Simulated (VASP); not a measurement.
## Quasiparticle energies of Al2O3 in VASP

How does the gap of Al2O3 change from the starting functional to GW? The cell has space group R-3, a computed entry that need not be the common form of this compound. The start is a computed cell from the Materials Project.

Method: LDA; plane waves and PAW (Al, O), in the first sound run; inputs show where later runs differ, in VASP 6.6.1.

### 1. The starting structure

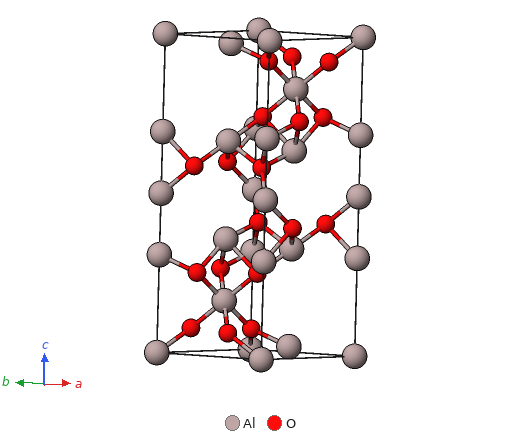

The cell as given, from a free direction (aluminium light grey, oxygen red). This picture shows the conventional cell, with its axes. Bonds to atoms that aren't drawn are left out. Some periodic images of atoms are drawn too.

### 2. Relaxation

The atoms are relaxed first inside the given cell, which is kept (ISIF = 2), since band edges depend on the positions.

Contents of INCAR:

```
SYSTEM = Al2O3
PREC = Accurate
ENCUT = 520
EDIFF = 1E-06
NELM = 100
ISMEAR = 0
SIGMA = 0.05
LREAL = .FALSE.
ALGO = Normal
GGA = CA
NBANDS = 34
LWAVE = .FALSE.
LCHARG = .FALSE.
KPAR = 4
IBRION = 2
NSW = 60
ISIF = 2
EDIFFG = -0.01
```

Contents of POSCAR:

```
Al2O3
1.0
    2.3988000139      1.3849478338      4.4627087000
   -2.3988000139      1.3849478338      4.4627087000
    0.0000000000     -2.7698956675      4.4627087000
Al O
4 6
Direct
    0.0000000000      0.0000000000      0.0000000000
    0.5000000000      0.5000000000      0.5000000000
    0.6931981500      0.6931981500      0.6931981500
    0.3068018500      0.3068018500      0.3068018500
    0.3960377100      0.1079725200      0.7203614700
    0.8920274800      0.2796385300      0.6039622900
    0.2796385300      0.6039622900      0.8920274800
    0.7203614700      0.3960377100      0.1079725200
    0.1079725200      0.7203614700      0.3960377100
    0.6039622900      0.8920274800      0.2796385300
```

Contents of KPOINTS:

```
Automatic mesh
0
Gamma
5 5 5
0 0 0
```

PAW data sets: Al and O (PBE family, release 64).

Started as:

```
$ mpirun -np 4 vasp_std
```

What it wrote:

```text
[banner, memory and clock lines left out]
running    4 mpi-ranks, on    1 nodes
 distrk:  each k-point on    1 cores,    4 groups
 distr:  one band on    1 cores,    1 groups

 POSCAR found type information on POSCAR AlO
 POSCAR found :  2 types and      10 ions
|                                                                             |
|               ----> ADVICE to this user running VASP <----                  |
|                                                                             |
|     You enforced a specific xc type in the INCAR file but a different       |
|     [... a line on the potential file left out ...]
|     I HOPE YOU KNOW WHAT YOU ARE DOING!                                     |
|                                                                             |

 LDA part: xc-table for (Slater(with rela. corr.)+CA(PZ))
 , standard interpolation
 POSCAR, INCAR and KPOINTS ok, starting setup
 FFT: planning ... GRIDC
 FFT: planning ... GRID_SOFT
 FFT: planning ... GRID
 WAVECAR not read
 entering main loop
       N       E                     dE             d eps       ncg     rms          rms(c)
DAV:   1     0.221590641267E+03    0.22159E+03   -0.25049E+04  1604   0.132E+03
DAV:   2    -0.770363360592E+02   -0.29863E+03   -0.28918E+03  2000   0.291E+02
DAV:   3    -0.899664346320E+02   -0.12930E+02   -0.12889E+02  2016   0.622E+01
DAV:   4    -0.900857851714E+02   -0.11935E+00   -0.11926E+00  1952   0.680E+00
DAV:   5    -0.900875930583E+02   -0.18079E-02   -0.18075E-02  1992   0.833E-01    0.162E+01
DAV:   6    -0.826043666966E+02    0.74832E+01   -0.27019E+01  1904   0.274E+01    0.542E+00
DAV:   7    -0.824600814227E+02    0.14429E+00   -0.74294E-01  1976   0.444E+00    0.307E+00
DAV:   8    -0.823713108727E+02    0.88771E-01   -0.11970E-01  1976   0.249E+00    0.581E-01
DAV:   9    -0.823680041067E+02    0.33068E-02   -0.17888E-02  1992   0.711E-01    0.283E-01
DAV:  10    -0.823680256425E+02   -0.21536E-04   -0.70650E-04  1888   0.172E-01    0.137E-01
DAV:  11    -0.823680132338E+02    0.12409E-04   -0.30695E-04  1968   0.102E-01    0.466E-02
DAV:  12    -0.823680159849E+02   -0.27511E-05   -0.13456E-05  1936   0.230E-02    0.933E-03
DAV:  13    -0.823680145858E+02    0.13991E-05   -0.71484E-06  1824   0.153E-02    0.147E-03
DAV:  14    -0.823680145864E+02   -0.63619E-09   -0.14896E-07   992   0.248E-03
   1 F= -.82368015E+02 E0= -.82368015E+02  d E =-.823680E+02
 curvature:   0.00 expect dE= 0.000E+00 dE for cont linesearch  0.000E+00
 trial: gam= 0.00000 g(F)=  0.179E-02 g(S)=  0.000E+00 ort = 0.000E+00 (trialstep = 0.100E+01)
 search vector abs. value=  0.179E-02
 bond charge predicted
       N       E                     dE             d eps       ncg     rms          rms(c)
DAV:   1    -0.823684215217E+02   -0.40694E-03   -0.45469E-01  1574   0.415E+00    0.984E-02
DAV:   2    -0.823691342843E+02   -0.71276E-03   -0.93587E-03  1984   0.554E-01    0.572E-02
DAV:   3    -0.823690437181E+02    0.90566E-04   -0.86514E-05  1926   0.731E-02    0.333E-02
DAV:   4    -0.823690118916E+02    0.31826E-04   -0.11229E-04  1912   0.751E-02    0.600E-03
DAV:   5    -0.823690142451E+02   -0.23535E-05   -0.24470E-05  1856   0.292E-02    0.300E-03
DAV:   6    -0.823690141818E+02    0.63375E-07   -0.36615E-07  1184   0.372E-03
   2 F= -.82369014E+02 E0= -.82369014E+02  d E =-.999595E-03
[...]
3 F= -.82369029E+02 E0= -.82369029E+02  d E =-.101400E-02
 curvature:  -0.57 expect dE=-0.132E-03 dE for cont linesearch -0.503E-07
 trial: gam= 0.13712 g(F)=  0.232E-03 g(S)=  0.000E+00 ort =-0.126E-04 (trialstep = 0.103E+01)
 search vector abs. value=  0.262E-03
 bond charge predicted
       N       E                     dE             d eps       ncg     rms          rms(c)
DAV:   1    -0.823690794600E+02   -0.50298E-04   -0.49025E-02  1568   0.136E+00    0.352E-02
DAV:   2    -0.823691369588E+02   -0.57499E-04   -0.94318E-04  2024   0.177E-01    0.196E-02
DAV:   3    -0.823691260440E+02    0.10915E-04   -0.14301E-05  1926   0.282E-02    0.109E-02
DAV:   4    -0.823691239569E+02    0.20871E-05   -0.10701E-05  1976   0.214E-02    0.269E-03
DAV:   5    -0.823691241177E+02   -0.16077E-06   -0.17375E-06  1110   0.789E-03
   4 F= -.82369124E+02 E0= -.82369124E+02  d E =-.955272E-04
 trial-energy change:   -0.000096  1 .order   -0.000097   -0.000237    0.000044
 step:   0.8670(harm=  0.8670)  dis= 0.00125  next Energy=   -82.369129 (dE=-0.100E-03)
 reached required accuracy - stopping structural energy minimisation
```

The job ended after 21 s (4 MPI ranks of Intel Xeon 6975P-C (Granite Rapids), shared host; peak memory 0.87 GiB; 82 s of CPU time).

Lines that name or quote the potential files are left out of all logs, and their timing lines are given in words.

Parts of OUTCAR (step 2):

```text
ion  position               nearest neighbor table
   1  0.000  0.000  0.000-   7 1.91   8 1.91   6 1.91   9 1.91   5 1.91  10 1.91   3 2.79   3 2.79
                             4 2.79   4 2.79   3 2.79   4 2.79
   2  0.500  0.500  0.500-   7 1.92   8 1.92   6 1.92   9 1.92   5 1.92  10 1.92   3 2.59   4 2.59
                             4 3.35   3 3.35   4 3.35   4 3.35   3 3.35   3 3.35
   3  0.693  0.693  0.693-   5 1.83   8 1.83   9 1.83  10 2.00   6 2.00   7 2.00   2 2.59   1 2.79
                             1 2.79   1 2.79   4 2.86   4 2.86   4 2.86   2 3.35   2 3.35   2 3.35
   4  0.307  0.307  0.307-  10 1.83   7 1.83   6 1.83   5 2.00   9 2.00   8 2.00   2 2.59   1 2.79
                             1 2.79   1 2.79   3 2.86   3 2.86   3 2.86   2 3.35   2 3.35   2 3.35
   5  0.396  0.108  0.720-   3 1.83   1 1.91   2 1.92   4 2.00
   6  0.892  0.280  0.604-   4 1.83   1 1.91   2 1.92   3 2.00
   7  0.280  0.604  0.892-   4 1.83   1 1.91   2 1.92   3 2.00
   8  0.720  0.396  0.108-   3 1.83   1 1.91   2 1.92   4 2.00
   9  0.108  0.720  0.396-   3 1.83   1 1.91   2 1.92   4 2.00
  10  0.604  0.892  0.280-   4 1.83   1 1.91   2 1.92   3 2.00

  LATTYP: Found a trigonal (rhomboedric) cell.
 ALAT       =     5.2524366679
 COS(alpha) =     0.5828459811

 Subroutine GETGRP returns: Found  6 space group operations
 (whereof  6 operations were pure point group operations)

The static configuration has the point symmetry S_6 .

 Found     23 irreducible k-points:

   k-points           NKPTS =     23   k-points in BZ     NKDIM =     23   number of bands    NBANDS=     34

   dimension x,y,z NGX =    40 NGY =   40 NGZ =   40
   dimension x,y,z NGXF=    80 NGYF=   80 NGZF=   80

   ENCUT  =  520.0 eV  38.22 Ry    6.18 a.u.   9.77  9.77  9.77*2*pi/ulx,y,z

   NELECT =      48.0000    total number of electrons

 k-points in reciprocal lattice and weights: Automatic mesh
   0.00000000  0.00000000  0.00000000       0.008
   0.20000000  0.00000000  0.00000000       0.048
   0.40000000  0.00000000  0.00000000       0.048
   0.20000000  0.20000000  0.00000000       0.048
   0.40000000  0.20000000  0.00000000       0.048
  -0.40000000 -0.00000000 -0.20000000       0.048
  -0.40000000  0.20000000 -0.00000000       0.048
   0.40000000  0.00000000 -0.20000000       0.048
  -0.20000000  0.20000000  0.00000000       0.048
[...]
0.40000000  0.40000000  0.40000000       0.016
  -0.40000000  0.40000000  0.40000000       0.048

 average (electrostatic) potential at core
       1 -71.5887       2 -71.6554       3 -71.6160       4 -71.6160       5 -67.5686
       6 -67.5686       7 -67.5686       8 -67.5686       9 -67.5686      10 -67.5686

 E-fermi :   5.3447

 k-point     1 :       0.0000    0.0000    0.0000
  band No.  band energies     occupation
    ...
     20       4.3415      2.00000
     21       4.3415      2.00000
     22       5.0531      2.00000
     23       5.0951      2.00000
     24       5.0951      2.00000
     25      11.1067      0.00000
     26      13.9273      0.00000
     27      15.7618      0.00000
     28      16.5898      0.00000
     29      16.6453      0.00000
    ...

 k-point     2 :       0.2000    0.0000    0.0000
  band No.  band energies     occupation
    ...
     20       4.1428      2.00000
     21       4.2091      2.00000
     22       4.7114      2.00000
     23       5.0304      2.00000
     24       5.0806      2.00000
     25      11.9245      0.00000
     26      14.4593      0.00000
     27      15.1346      0.00000
     28      15.9222      0.00000
     29      16.2869      0.00000
    ...

 k-point     3 :       0.4000    0.0000    0.0000
  band No.  band energies     occupation
    ...
     20       3.9949      2.00000
     21       4.2181      2.00000
     22       4.3442      2.00000
     23       4.9003      2.00000
     24       4.9371      2.00000
     25      13.4475      0.00000
     26      14.4342      0.00000
     27      14.6633      0.00000
     28      14.9342      0.00000
     29      16.2666      0.00000
    ...

  Total       -1.2504485     -1.2504485     -1.3052120     -0.0000000     -0.0000000     -0.0000000
  in kB      -22.5215955    -22.5215955    -23.5079293     -0.0000000     -0.0000000     -0.0000000
  external PRESSURE =     -22.8503734 kB  Pullay stress =       0.0000000 kB

  energy-cutoff  :      520.00
  volume of cell :       88.96
      direct lattice vectors                 reciprocal lattice vectors
     2.398800014  1.384947834  4.462708700     0.208437551  0.120341476  0.074693052
    -2.398800014  1.384947834  4.462708700    -0.208437551  0.120341476  0.074693052
     0.000000000 -2.769895668  4.462708700     0.000000000 -0.240682952  0.074693052

 POSITION                                       TOTAL-FORCE (eV/Angst)
 -----------------------------------------------------------------------------------
     -0.00000     -2.76990      4.46271        -0.000000     -0.000000      0.000000
      0.00000      0.00000      6.69406        -0.000000     -0.000000      0.000000
      0.00000      0.00000      9.28349        -0.000000      0.000000      0.006715
      0.00000      0.00000      4.10464        -0.000000     -0.000000     -0.006715
      0.68692     -1.29570      5.46226        -0.000363      0.001032      0.009555
      1.46557     -0.05297      7.92587        -0.001076      0.000201     -0.009555
     -0.77866     -1.24274      7.92587         0.000712      0.000831     -0.009555
      0.77866      1.24274      5.46226        -0.000712     -0.000831      0.009555
     -1.46557      0.05297      5.46226         0.001076     -0.000201      0.009555
     -0.68692      1.29570      7.92587         0.000363     -0.001032     -0.009555
 -----------------------------------------------------------------------------------
    total drift:                                0.000000      0.000000      0.000000

  FREE ENERGIE OF THE ION-ELECTRON SYSTEM (eV)
  ---------------------------------------------------
  free  energy   TOTEN  =       -82.3691241177 eV

  energy  without entropy=      -82.3691241177  energy(sigma->0) =      -82.36912412

 reached required accuracy - stopping structural energy minimisation

[... 3 further parts left out ...]
```

The PAW data sets were made with PBE, though LDA sets exist; this is a small mismatch. The run keeps the 6 symmetry operations of its start, so it cannot find a distortion of lower symmetry.

Hardly anything moved in the relaxation; the energy changed by under 0.2 meV an atom.

Numbers from this step:

* free energy (TOTEN): -82.3691 eV
* Fermi energy: 5.345 eV
* pressure: -2.285 GPa

At LDA, with these data sets, the largest force is down to 0.0096 eV/Å.

(Continued in part 2 of 6.)

[Lines on the potential files, build, host, timing and source positions are cut from VASP's logs without a mark.]

[Logs are printed without paths, hosts, clocks, repeated set-up lines and the standing remarks that a program may print on its own settings, such as how far it seeks lower states.]

[Hosts, paths, dates, database ids (printed as entryN), source tags and the programs' standing remarks are cut or masked in the printed files.]

[Pressures printed for these runs are not shown converged in the cutoff: they can be off by several GPa and have the wrong sign.]

[In band tables of VASP the shares of atoms and orbitals are scaled to a sum of 1 inside the atoms' spheres.]
